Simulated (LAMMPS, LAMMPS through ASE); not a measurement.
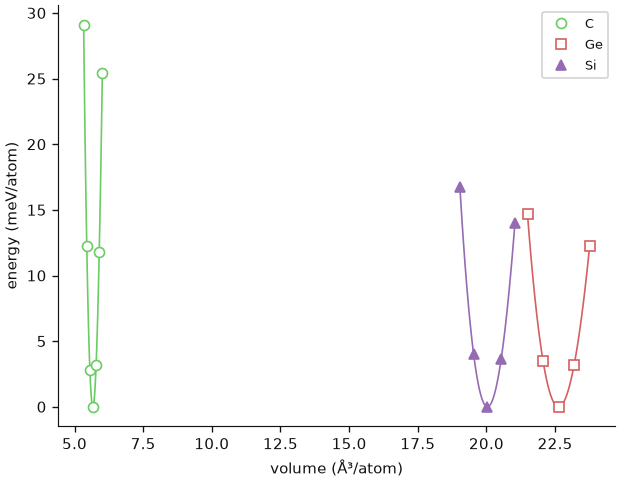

The figure shows the energy against volume, with one curve for each element, for C, Ge and Si (all in space group Fd-3m (No. 227)).

Computed with LAMMPS 22 Jul 2025 update 4: interatomic potential or force field; energies at scaled volumes of the given cell, shape and fractions fixed unless a setting frees them, counted from the fit's minimum, third-order Birch-Murnaghan fit.

```tsv
setting	value
method	Tersoff
potentials	SiCGe.tersoff
```

Question: Order the curves by fitted equilibrium volume, smallest first.

Answer: C 5.667, Si 20.035, Ge 22.626 Å³/atom.

Question: Order the curves by fitted bulk modulus, smallest first.

Answer: Ge 75.7, Si 97.7, C 425.7 GPa.

Cost: 3 timed runs behind this needed 0.16 to 0.79 s of wall time each, on one thread of various Arm Neoverse and Intel Xeon processors. Among them: LAMMPS, 0.16 s. The hosts were shared with other jobs, which can slow a run.
